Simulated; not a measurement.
**Is ZrSiRu (P-62m) a stable metal?**

The plan: relax ZrSiRu (P-62m), check its phonons, and, if the lattice is stable, compute its Eliashberg function and ρ(T).

Method: DFT PBEsol, scalar-relativistic, plane waves, PAW; PAW set soft_1.

### 1. The structure

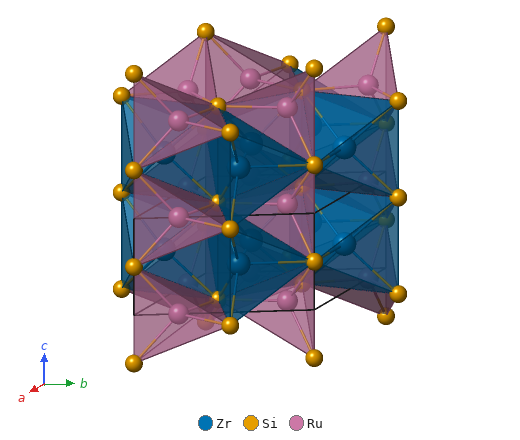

The cell as given, slightly off an axis (zirconium blue, silicon orange, ruthenium pink). 1×1×2 cells are drawn. Some periodic images of atoms are drawn too.

### 2. Rough relaxation

The start is far from rest, so a relaxation with loose thresholds does the first part.

File input.yaml:

```yaml
crystal:
  lattice:
    - [6.6838, 0.0, 0.0]
    - [-3.3419, 5.7883405938, 0.0]
    - [0.0, 0.0, 3.6717]
  atoms:
    - { symbol: Zr, position: [0.58, 0.0, 0.5] }
    - { symbol: Zr, position: [0.42, 0.42, 0.5] }
    - { symbol: Zr, position: [0.0, 0.58, 0.5] }
    - { symbol: Si, position: [0.0, 0.0, 0.5] }
    - { symbol: Si, position: [0.3333333333, 0.6666666667, 0.0] }
    - { symbol: Si, position: [0.6666666667, 0.3333333333, 0.0] }
    - { symbol: Ru, position: [0.248, 0.0, 0.0] }
    - { symbol: Ru, position: [0.752, 0.752, 0.0] }
    - { symbol: Ru, position: [0.0, 0.248, 0.0] }
kpoints:
  mp_grid: { grid: [6, 6, 6] }
hamiltonian:
  xc: pbesol
  pseudopotentials: { kind: paw, paw: { folder: soft_1 }, xc_functional: pbe }
scf:
  occupations: { method: gaussian, width: 0.1 }
output:
  forces: true
  stress: true
  eigenvalues: true
relax:
  adjacent_minimum: "off"
  f_tol: 0.05
  max_steps: 80
  cell: { stress_tol: 0.5 }
```

Launch:

```bash
$ dft run input.yaml --threads 8 --pin off --max-ram 20480MiB --backend cpu --events-out ev --progress --plain --runs-dir out
```

Numbers of over 12 decimals in the logs are rounded to 6 here.

The program printed:

```text
The last accepted step is kept in <dir> (removed where the run ends without a failure and the disk answers)
Engine: dft, x86_64-unknown-linux-gnu
Pseudopotentials: kind: paw
Pseudopotential: Zr, paw, valence charge 12, recommended cutoff 420 eV (normal), soft_1/Zr.paw
Pseudopotential: Si, paw, valence charge 4, recommended cutoff 420 eV (normal), soft_1/Si.paw
Pseudopotential: Ru, paw, valence charge 16, recommended cutoff 420 eV (normal), soft_1/Ru.paw
Functional definition: PBEsol
  exchange = pbesol_x
  correlation = pbesol_c
Crystal: 9 atoms, lattice volume = 142.051 Å³
Basis set: ecut = 420 eV, 2809 PW (Γ), exchange–correlation on 90×90×50 points (8 copies of the dense FFT grid, shifted against one another)
Bands: 58, of which v1, the nominal top of the filled ones, is band 48 counted from 1 (47 counted from 0)
Symmetry: 12 space group operations
Space group: P-62m (ITA 189), of the structure as read, at distance tolerance 5.2e-5 Å
k-points: 28 of 216 (time reversal used)
Non-local potential: Zr, projectors of the file, l = 0: 3, l = 1: 2, l = 2: 2, l = 3: 1
Non-local potential: Si, projectors of the file, l = 0: 2, l = 1: 2, l = 2: 1
Non-local potential: Ru, projectors of the file, l = 0: 3, l = 1: 2, l = 2: 2, l = 3: 1
PAW form: soft (Blöchl's): semilocal exchange-correlation on the pseudo side does not see the compensation charge
PAW frozen core: Zr, regenerated for the run's functional, and the local potential with it (the file was generated under x = pbe(κ = 0.804, μ = 0.219515), c = pbe(β = 0.066725))
PAW frozen core: Si, regenerated for the run's functional, and the local potential with it (the file was generated under x = pbe(κ = 0.804, μ = 0.219515), c = pbe(β = 0.066725))
PAW frozen core: Ru, regenerated for the run's functional, and the local potential with it (the file was generated under x = pbe(κ = 0.804, μ = 0.219515), c = pbe(β = 0.066725))
PAW one-centre angular grid: Zr, 590 points (default); XC on 64 Gauss nodes
PAW one-centre angular grid: Si, 110 points (default); XC on 64 Gauss nodes
PAW one-centre angular grid: Ru, 590 points (default); XC on 64 Gauss nodes
Initial density: superposition of atomic densities (chi_scale 0.1, normalization cell, long waves kept (reshape's long-wave potential 0.02 eV rms))
Initial wavefunctions: pseudopotential atomic-orbital guess
Functional: x = pbesol(κ = 0.804, μ = 0.123457), c = pbesol(β = 0.046)
SCF iter   1: F=—  HF=-31731.605152 eV  |F-HF|=—  |Δ(HF+E_count)|=         —  Δρ=2.49e-1  dr2=2.13e2  ethr=3.10e-3  ⟨swp⟩=6.5  Hψ=6107  notcnv=0
preconditioner: auto → Kerker (q_TF=auto, 2.556 Å⁻¹)  [metal: Δε(μ)=0.011 eV  Ē_g=5.313 eV  σ=0.100 eV  W_gap=0.06  n_scr=44 (ndim 8)  ℏωp=21.6 eV  f_vac=0.000  D(μ)=5.71/eV (n_scr^D=44)]
SCF iter   2: F=—  HF=-31711.817430 eV  |F-HF|=—  |Δ(HF+E_count)|=    1.98e1  Δρ=8.61e-2  dr2=2.97e1  ethr=3.10e-3  ⟨swp⟩=4.0  Hψ=4010  notcnv=0  defer=77
SCF iter   3: F=—  HF=-31709.119082 eV  |F-HF|=—  |Δ(HF+E_count)|=    2.70e0  Δρ=1.89e-2  dr2=1.03e0  ethr=3.10e-3  ⟨swp⟩=3.4  Hψ=2882  notcnv=0  defer=68
SCF iter   4: F=—  HF=-31708.948083 eV  |F-HF|=—  |Δ(HF+E_count)|=   1.71e-1  Δρ=1.05e-2  dr2=2.09e-1  ethr=1.07e-3  ⟨swp⟩=3.0  Hψ=3162  notcnv=0  defer=66
SCF iter   5: F=—  HF=-31708.915767 eV  |F-HF|=—  |Δ(HF+E_count)|=   3.23e-2  Δρ=1.45e-3  dr2=7.60e-3  ethr=2.18e-4  ⟨swp⟩=2.2  Hψ=2666  notcnv=0  defer=69
SCF iter   6: F=—  HF=-31708.913919 eV  |F-HF|=—  |Δ(HF+E_count)|=   1.85e-3  Δρ=4.74e-4  dr2=4.68e-4  ethr=7.91e-6  ⟨swp⟩=2.0  Hψ=2192  notcnv=0  defer=69
SCF iter   7: F=—  HF=-31708.913811 eV  |F-HF|=—  |Δ(HF+E_count)|=   1.08e-4  Δρ=7.47e-5  dr2=8.93e-6  ethr=4.87e-7  ⟨swp⟩=2.0  Hψ=2183  notcnv=0  defer=69
SCF iter   8: F=—  HF=-31708.913851 eV  |F-HF|=—  |Δ(HF+E_count)|=   3.99e-5  Δρ=1.49e-5  dr2=4.14e-7  ethr=9.30e-9  ⟨swp⟩=2.0  Hψ=2841  notcnv=0  defer=69
SCF iter   9: F=-31708.913851 eV  HF=-31708.913851 eV  |F-HF|=1.32e-8  |Δ(HF+E_count)|=   1.18e-7  Δρ=2.62e-6  dr2=1.75e-8  ethr=1.04e-10  ⟨swp⟩=12.6  Hψ=7578  notcnv=0
SCF 1 converged in 9 iterations: F = -31708.913851 eV  dr2 = 1.75e-8
  greatest PAW one-centre occupation: 1.000 electrons in one spin orbital (limit 2), on the Ru atom at site 8 (counted from 0), in its partial waves of l = 0
relax step   1: F+E_penalty+E_count = -31708.91385063 eV  Δ(F+E_penalty+E_count) = +0.000e0 eV  max|allowed force component| = 6.435e-1 eV/Å  Δτ_max = 0.0000 Å  P = -2.736 GPa  Ω = 142.051 Å³  (9 SCF iters, dr2 threshold 1.00e-7 eV, accepted)
Crystal: 9 atoms, lattice volume = 138.443 Å³
Basis set: ecut = 420 eV, 2713 PW (Γ), exchange–correlation on 90×90×50 points (8 copies of the dense FFT grid, shifted against one another)
Initial density: handed on by an earlier stage of this run
Initial wavefunctions: those handed on with the density
iter 1 solved again at ethr=1.70e-4 eV; its pass at ethr=3.10e-3 eV (dr2=1.63e-1 eV) is discarded
SCF iter   1: F=—  HF=-31708.915644 eV  |F-HF|=—  |Δ(HF+E_count)|=         —  Δρ=9.87e-3  dr2=1.60e-1  ethr=1.70e-4  ⟨swp⟩=1.1  Hψ=7678  notcnv=0
preconditioner: auto → Resta (q_TF=auto, 2.567 Å⁻¹)  ε∞=18.1  [insulator: Δε(μ)=0.110 eV  Ē_g=5.287 eV  σ=0.100 eV  W_gap=0.53  n_scr=44 (ndim 8)  ℏωp=21.9 eV  f_vac=0.000  D(μ)=2.34/eV (n_scr^D=8)  ε∞_Penn≈18.1]
SCF iter   2: F=—  HF=-31708.889739 eV  |F-HF|=—  |Δ(HF+E_count)|=   2.59e-2  Δρ=4.89e-3  dr2=3.91e-2  ethr=1.67e-4  ⟨swp⟩=1.4  Hψ=1635  notcnv=0
SCF iter   3: F=—  HF=-31708.880661 eV  |F-HF|=—  |Δ(HF+E_count)|=   9.08e-3  Δρ=6.85e-4  dr2=8.71e-4  ethr=4.08e-5  ⟨swp⟩=2.0  Hψ=2289  notcnv=0
SCF iter   4: F=—  HF=-31708.880418 eV  |F-HF|=—  |Δ(HF+E_count)|=   2.43e-4  Δρ=1.30e-4  dr2=2.90e-5  ethr=9.07e-7  ⟨swp⟩=2.0  Hψ=2282  notcnv=0
SCF iter   5: F=—  HF=-31708.880410 eV  |F-HF|=—  |Δ(HF+E_count)|=   7.06e-6  Δρ=2.60e-5  dr2=1.22e-6  ethr=3.02e-8  ⟨swp⟩=2.0  Hψ=2371  notcnv=0
SCF iter   6: F=-31708.880410 eV  HF=-31708.880410 eV  |F-HF|=1.91e-8  |Δ(HF+E_count)|=   2.53e-7  Δρ=4.52e-6  dr2=3.61e-8  ethr=9.37e-10  ⟨swp⟩=6.4  Hψ=6541  notcnv=0
SCF 2 converged in 6 iterations: F = -31708.880410 eV  dr2 = 3.61e-8
relax step   2: F+E_penalty+E_count = -31708.88041023 eV  Δ(F+E_penalty+E_count) = +3.344e-2 eV  max|allowed force component| = 5.704e-1 eV/Å  Δτ_max = 0.0706 Å  P = +3.377 GPa  Ω = 138.443 Å³  energy of the carried Pulay correction = +1.764e-3 eV  (6 SCF iters, dr2 threshold 9.00e-7 eV, rejected (line search))
Crystal: 9 atoms, lattice volume = 140.449 Å³
Basis set: ecut = 420 eV, 2749 PW (Γ), exchange–correlation on 90×90×50 points (8 copies of the dense FFT grid, shifted against one another)
[...]
SCF iter   3: F=—  HF=-31708.981614 eV  |F-HF|=—  |Δ(HF+E_count)|=   3.05e-3  Δρ=4.43e-4  dr2=6.38e-4  ethr=1.33e-5  ⟨swp⟩=2.0  Hψ=2247  notcnv=0
SCF iter   4: F=—  HF=-31708.981447 eV  |F-HF|=—  |Δ(HF+E_count)|=   1.67e-4  Δρ=1.07e-4  dr2=3.01e-5  ethr=6.64e-7  ⟨swp⟩=2.0  Hψ=2303  notcnv=0
SCF iter   5: F=—  HF=-31708.981475 eV  |F-HF|=—  |Δ(HF+E_count)|=   2.84e-5  Δρ=2.01e-5  dr2=5.09e-7  ethr=3.13e-8  ⟨swp⟩=2.1  Hψ=2224  notcnv=0
SCF iter   6: F=—  HF=-31708.981465 eV  |F-HF|=—  |Δ(HF+E_count)|=   9.84e-6  Δρ=4.16e-6  dr2=3.76e-8  ethr=5.30e-10  ⟨swp⟩=2.0  Hψ=2822  notcnv=0
SCF iter   7: F=-31708.981465 eV  HF=-31708.981465 eV  |F-HF|=9.53e-10  |Δ(HF+E_count)|=   9.27e-9  Δρ=7.58e-7  dr2=1.31e-9  ethr=9.37e-12  ⟨swp⟩=5.4  Hψ=6428  notcnv=0
SCF 3 converged in 7 iterations: F = -31708.981465 eV  dr2 = 1.31e-9
relax step   3: F+E_penalty+E_count = -31708.98146514 eV  Δ(F+E_penalty+E_count) = -6.761e-2 eV  max|allowed force component| = 1.197e-1 eV/Å  Δτ_max = 0.0302 Å  P = -0.331 GPa  Ω = 140.449 Å³  energy of the carried Pulay correction = +7.777e-4 eV  (7 SCF iters, accepted)
[...]
relax step   4: F+E_penalty+E_count = -31708.98359553 eV  Δ(F+E_penalty+E_count) = -2.130e-3 eV  max|allowed force component| = 9.768e-3 eV/Å  Δτ_max = 0.0069 Å  P = +0.016 GPa  Ω = 140.233 Å³  energy of the carried Pulay correction = +8.835e-4 eV  (6 SCF iters, dr2 threshold 9.00e-7 eV, accepted)
Initial wavefunctions: pseudopotential atomic-orbital guess (no wavefunctions were taken with the density)
iter 1 solved again at ethr=6.08e-7 eV; its pass at ethr=3.10e-3 eV (dr2=5.83e-4 eV) is discarded
SCF iter   1: F=—  HF=-31708.982648 eV  |F-HF|=—  |Δ(HF+E_count)|=         —  Δρ=1.75e-5  dr2=4.94e-8  ethr=6.08e-7  ⟨swp⟩=3.0  Hψ=9821  notcnv=0
eigensolver tolerance schedule: the retry pair's looser diagonalisation over-reported the residual by 11817.93 of it (diagonalisation noise at an unbounded share of the residual, at the tolerance the schedule requests for it); recorded, not acted on — ethr = c·dr2/N_el stays at c = 1.0e-1
preconditioner: auto → Kerker (q_TF=auto, 2.561 Å⁻¹)  [metal: Δε(μ)=0.046 eV  Ē_g=5.235 eV  σ=0.100 eV  W_gap=0.25  n_scr=44 (ndim 8)  ℏωp=21.7 eV  f_vac=0.000  D(μ)=2.07/eV (n_scr^D=6)]
SCF iter   2: F=—  HF=-31708.982688 eV  |F-HF|=—  |Δ(HF+E_count)|=   4.05e-5  Δρ=9.08e-6  dr2=1.21e-8  ethr=5.14e-11  ⟨swp⟩=3.1  Hψ=3849  notcnv=0
iter 3 did not close the SCF: its close was put off for the readings that it lacked (scf_convergence_deferred on its scf_iter line)
SCF iter   3: F=-31708.982688 eV  HF=-31708.982688 eV  |F-HF|=1.82e-11  |Δ(HF+E_count)|=   3.32e-8  Δρ=1.10e-6  dr2=6.34e-10  ethr=1.26e-11  ⟨swp⟩=2.4  Hψ=2921  notcnv=0
iter 4 did not close the SCF: its close was put off for the readings that it lacked (scf_convergence_deferred on its scf_iter line)
SCF iter   4: F=-31708.982688 eV  HF=-31708.982688 eV  |F-HF|=5.82e-11  |Δ(HF+E_count)|=  2.44e-10  Δρ=2.78e-7  dr2=1.02e-10  ethr=1.00e-12  ⟨swp⟩=2.2  Hψ=2892  notcnv=0
iter 5 did not close the SCF: its close was put off for the readings that it lacked (scf_convergence_deferred on its scf_iter line)
SCF iter   5: F=-31708.982688 eV  HF=-31708.982688 eV  |F-HF|=3.64e-12  |Δ(HF+E_count)|=  1.46e-11  Δρ=4.25e-8  dr2=3.68e-12  ethr=1.00e-12  ⟨swp⟩=1.0  Hψ=1624  notcnv=0
iter 6 did not close the SCF: its close was put off for the readings that it lacked (scf_convergence_deferred on its scf_iter line)
SCF iter   6: F=-31708.982688 eV  HF=-31708.982688 eV  |F-HF|=7.28e-12  |Δ(HF+E_count)|=  3.64e-12  Δρ=1.23e-8  dr2=2.39e-13  ethr=1.00e-12  ⟨swp⟩=1.0  Hψ=1624  notcnv=0
SCF iter   7: F=-31708.982688 eV  HF=-31708.982688 eV  |F-HF|=0.00e0  |Δ(HF+E_count)|=  3.64e-12  Δρ=1.84e-9  dr2=8.36e-15  ethr=1.00e-12  ⟨swp⟩=1.4  Hψ=3491  notcnv=0
SCF 5 converged in 7 iterations: F = -31708.982688 eV  dr2 = 8.36e-15
relax step   5: F+E_penalty+E_count = -31708.98268807 eV  Δ(F+E_penalty+E_count) = +9.075e-4 eV  max|allowed force component| = 9.719e-3 eV/Å  Δτ_max = 0.0000 Å  P = +0.014 GPa  Ω = 140.233 Å³  stress off target by 5.37e-2 GPa  SCF on the basis re-selected at this cell (its energy is not comparable with the rows above)  (7 SCF iters)
basis re-selected at this cell: Δ(F+E_penalty+E_count) = +9.075e-4 eV, ΔP = -0.002 GPa vs the last step (what re-selecting the basis moved, of the pressure what is left beyond the Pulay correction that the steps carried, after the strain that the cell walked since its last selection, with what the two solves' SCF thresholds leave and, on support functions, any second-order correction that the steps lacked; it is no m [...]
SCF converged after 7 iterations
Free energy (F): -31708.982688 eV
Harris-Foulkes:  -31708.982688 eV  (|F-HF|=0.00e0)
Internal energy: -31708.972357 eV  (E = F + TS)
E sigma→0 (E₀):  -31708.977523 eV
Entropy (-TS):   -0.010331 eV (-1.148 meV/atom)
Fermi energy:    16.909192 eV
--- Per-component energies (eV) ---
  E_band       = -526.930376
  E_kinetic    = 2468.603611
  E_local      = -7120.422878  (includes V_loc(G=0)·N_el)
  E_nonlocal   = 1541.489868
  E_hartree    = 2542.815124
  E_xc         = -1146.425559
  E_vxc        = -1347.720492  (∫ρ·V_xc dr)
  E_paw        = -20545.017336  (= ΣΔE_a)
  E_vpaw       = -1154.512712  (= ΣTr[D̂ρ^β])
  E_aug_tail   = 0.001980  (compensation charges beyond the density's cutoff)
  E_ewald      = -9451.368903
  E_core_change = 1.351735  (= ΣΔE_core)
  E_smearing   = -0.010331  (= −TS)
  E_closure    = 0.000000  (closes the sum)
  Σ components = -31708.982688   (vs F -31708.982688, Δ=0.00e0)
--- Forces (eV/Å), atoms counted from 1 ---
  atom   1  Zr    -0.00442184     0.00000000     0.00000000
  atom   2  Zr     0.00221092     0.00382943     0.00000000
  atom   3  Zr     0.00221092    -0.00382943     0.00000000
  atom   4  Si    -0.00000000     0.00000000     0.00000000
  atom   5  Si    -0.00000000     0.00000000     0.00000000
  atom   6  Si    -0.00000000     0.00000000     0.00000000
  atom   7  Ru     0.00971857     0.00000000     0.00000000
  atom   8  Ru    -0.00485929    -0.00841653     0.00000000
  atom   9  Ru    -0.00485929     0.00841653     0.00000000
  max |Σ_I F_I| component: 1.28e-16 eV/Å
--- Stress (GPa, compression-positive) ---
        0.047951       0.000000       0.000000
        0.000000       0.047951       0.000000
        0.000000       0.000000      -0.053695
  P = ⅓ Tr σ = 0.0141 GPa (0.141 kbar)
--- Band table (eV; the first three rows and the last of 28) ---
  k-point 0: bands = [... 44 lower, 15.2690, 16.6448, 17.0424, 17.0424, 17.1666, 17.3806, 17.4102, 17.9976, ... 6 higher]
  k-point 1: bands = [... 44 lower, 15.6960, 15.6960, 16.6931, 17.4709, 17.4709, 17.5423, 17.7613, 17.9121, ... 6 higher]
  k-point 2: bands = [... 44 lower, 15.9123, 15.9123, 16.0302, 16.9234, 17.2228, 17.2228, 17.5399, 18.3998, ... 6 higher]
  k-point 27: bands = [... 44 lower, 15.0791, 15.6056, 15.6056, 15.9124, 16.2438, 16.2438, 17.4347, 18.8579, ... 6 higher]
--- Relaxed structure (4 steps of the walk, 3 accepted, 1 SCFs on fresh bases) ---
  F+E_penalty+E_count = -31708.98268807 eV   max|allowed force component| = 9.719e-3 eV/Å   (the final SCF, on the basis selected at the relaxed cell)
  cell:  # Å, volume = 140.2326 Å³
    - [6.645968, 0, 8.893669014936176e-19]
    - [-3.322984, 5.755577, -4.446834507468087e-19]
    - [4.885676489748625e-19, 0, 3.666079]
  atoms:
    - { symbol: Zr, position: [0.585564, 0, 0.500000] }
    - { symbol: Zr, position: [0.414436, 0.414436, 0.500000] }
    - { symbol: Zr, position: [5.547439453430977e-17, 0.585564, 0.500000] }
    - { symbol: Si, position: [1.719123551132847e-19, 0, 0.500000] }
    - { symbol: Si, position: [0.333333, 0.666667, 0] }
    - { symbol: Si, position: [0.666667, 0.333333, 0.0] }
    - { symbol: Ru, position: [0.243405, 0, 1.5478786123708883e-19] }
    - { symbol: Ru, position: [0.756595, 0.756595, 0] }
    - { symbol: Ru, position: [1.3877787807814457e-17, 0.243405, 0] }
```

Elapsed: 24 s, on 8 threads of Intel Xeon at 2.70GHz, shared host; peak memory 0.81 GiB; 2.6 min of CPU time.

The steps of the relaxation:

```csv
step,energy less that of the first step (eV),largest force component (eV/Å),pressure (GPa),volume (Å³)
1,0.0000,0.6435,-2.74,142.05
2,0.0334,0.5704,3.38,138.44
3,-0.0676,0.1197,-0.33,140.45
4,-0.0697,0.0098,0.02,140.23
5*,-0.0688,0.0097,0.01,140.23
```

Relaxation steps marked * repeat the geometry before them on a plane-wave basis chosen anew for their cell, so energy and pressure can jump there. Relaxation step 2 was tried and not accepted.

Forces are held to the 12 operations that the run works with; a distortion that breaks them can't arise in this run.

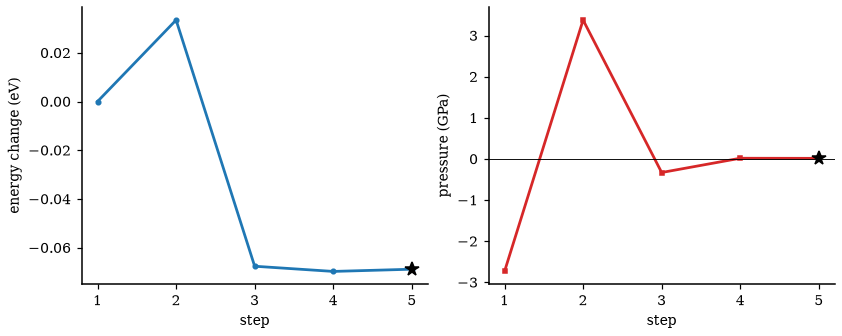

Energy and pressure along the relaxation. Stars mark steps on a basis chosen anew.

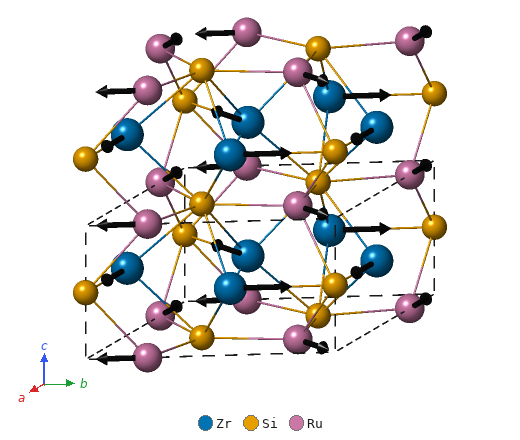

Displacements in the relaxation, exaggerated, measured against the changing cell; the longest in the cell stands for 0.04 Å. 1×1×2 cells are drawn. Some periodic images of atoms are drawn too.

```csv
"conventional cell, symmetrised",before,after,change
a (Å),6.684,6.646,-0.6 %
b (Å),6.684,6.646,-0.6 %
c (Å),3.672,3.666,-0.2 %
volume (Å³/atom),15.78,15.58,-1.3 %
```

The atoms that moved most (Å, as changes of fractional coordinates times the final cell):

```csv
atom,dx,dy,dz,length
Zr3,-0.018,0.032,0.000,0.037
Zr1,0.037,0.000,0.000,0.037
Zr2,-0.018,-0.032,0.000,0.037
Ru8,0.015,0.026,0.000,0.031
Ru7,-0.031,0.000,0.000,0.031
Ru9,0.015,-0.026,0.000,0.031
```

Final coordinates:

```cif
data_structure
_symmetry_space_group_name_H-M 'P 1'
_symmetry_Int_Tables_number 1
_cell_length_a 6.6460
_cell_length_b 6.6460
_cell_length_c 3.6661
_cell_angle_alpha 90.000
_cell_angle_beta 90.000
_cell_angle_gamma 120.000
_cell_volume 140.23
loop_
_atom_site_label
_atom_site_type_symbol
_atom_site_fract_x
_atom_site_fract_y
_atom_site_fract_z
_atom_site_occupancy
Zr1 Zr 0.58556 0.00000 0.50000 1
Zr2 Zr 0.41444 0.41444 0.50000 1
Zr3 Zr 0.00000 0.58556 0.50000 1
Si4 Si 0.00000 0.00000 0.50000 1
Si5 Si 0.33333 0.66667 0.00000 1
Si6 Si 0.66667 0.33333 0.00000 1
Ru7 Ru 0.24340 0.00000 0.00000 1
Ru8 Ru 0.75660 0.75660 0.00000 1
Ru9 Ru 0.00000 0.24340 0.00000 1
```

Numbers from this step:

| Quantity | Value |
| --- | --- |
| pressure | 0.01407 GPa |
| volume per atom | 15.58 Å³/atom |
| metallic on mesh | yes |
| gap on the k-mesh | 0 eV |

The largest force is now 0.0097 eV/Å and the largest stress component 0.054 GPa.

### 3. Relaxation

The structure is brought to rest under this functional.

input.yaml, the sections that differ from step 2:

```yaml
crystal:
  lattice:
    - [6.6459678037, 0.0, 0.0]
    - [-3.3229839019, 5.7555769507, 0.0]
    - [0.0, 0.0, 3.6660791023]
  atoms:
    - { symbol: Zr, position: [0.5855639359, 0.0, 0.5] }
    - { symbol: Zr, position: [0.4144360641, 0.4144360641, 0.5] }
    - { symbol: Zr, position: [0.0, 0.5855639359, 0.5] }
    - { symbol: Si, position: [0.0, 0.0, 0.5] }
    - { symbol: Si, position: [0.3333333333, 0.6666666667, 0.0] }
    - { symbol: Si, position: [0.6666666667, 0.3333333333, 0.0] }
    - { symbol: Ru, position: [0.2434046175, 0.0, 0.0] }
    - { symbol: Ru, position: [0.7565953825, 0.7565953825, 0.0] }
    - { symbol: Ru, position: [0.0, 0.2434046175, 0.0] }
kpoints:
  mp_grid: { grid: [6, 6, 8] }
relax:
  adjacent_minimum: "off"
  f_tol: 0.005
  max_steps: 80
  cell: { stress_tol: 0.05 }
# hamiltonian, scf, output: as in step 2
```

The program printed:

```text
[the first part of the log is left out]
  atom   4  Si    -0.00000000    -0.00000000     0.00000000
  atom   5  Si    -0.00000000    -0.00000000     0.00000000
  atom   6  Si     0.00000000    -0.00000000     0.00000000
  atom   7  Ru     0.00237438     0.00000000     0.00000000
  atom   8  Ru    -0.00118719    -0.00205628     0.00000000
  atom   9  Ru    -0.00118719     0.00205628     0.00000000
  max |Σ_I F_I| component: 1.07e-16 eV/Å
--- Stress (GPa, compression-positive) ---
       -0.040425       0.000000       0.000000
[...]
- [6.647935, 2.887584915652541e-11, 0.0]
    - [-3.323968, 5.757281, 0.0]
    - [0.0, 0.0, 3.665261]
  atoms:
    - { symbol: Zr, position: [0.585521, 0, 0.5] }
    - { symbol: Zr, position: [0.414479, 0.414479, 0.5] }
    - { symbol: Zr, position: [-5.551115123125783e-17, 0.585521, 0.5] }
    - { symbol: Si, position: [0, 0, 0.5] }
    - { symbol: Si, position: [0.333333, 0.666667, 0.0] }
    - { symbol: Si, position: [0.666667, 0.333333, 0.0] }
    - { symbol: Ru, position: [0.244150, 0, 0.0] }
    - { symbol: Ru, position: [0.755850, 0.755850, 0.0] }
    - { symbol: Ru, position: [2.7755575615628914e-17, 0.244150, 0.0] }
[key lines of the parts left out:]
P = ⅓ Tr σ = -0.0300 GPa (-0.300 kbar)
```

It took 23 s on 8 threads; peak memory 0.86 GiB; 2.5 min of CPU time.

Little changed from the start: no atom moved by 0.005 Å and no cell edge by 0.1 %.

This step gave:

```yaml
pressure: -0.03000 GPa
volume_per_atom: 15.59 Å³/atom
```

The largest force is now 0.0024 eV/Å and the largest stress component 0.040 GPa.

(Continued in part 2 of 4.)

[Logs are printed without paths, hosts, clocks, repeated set-up lines and the standing remarks that a program may print on its own settings, such as how far it seeks lower states.]

[Hosts, paths, dates, database ids (printed as entryN), source tags and the programs' standing remarks are cut or masked in the printed files.]
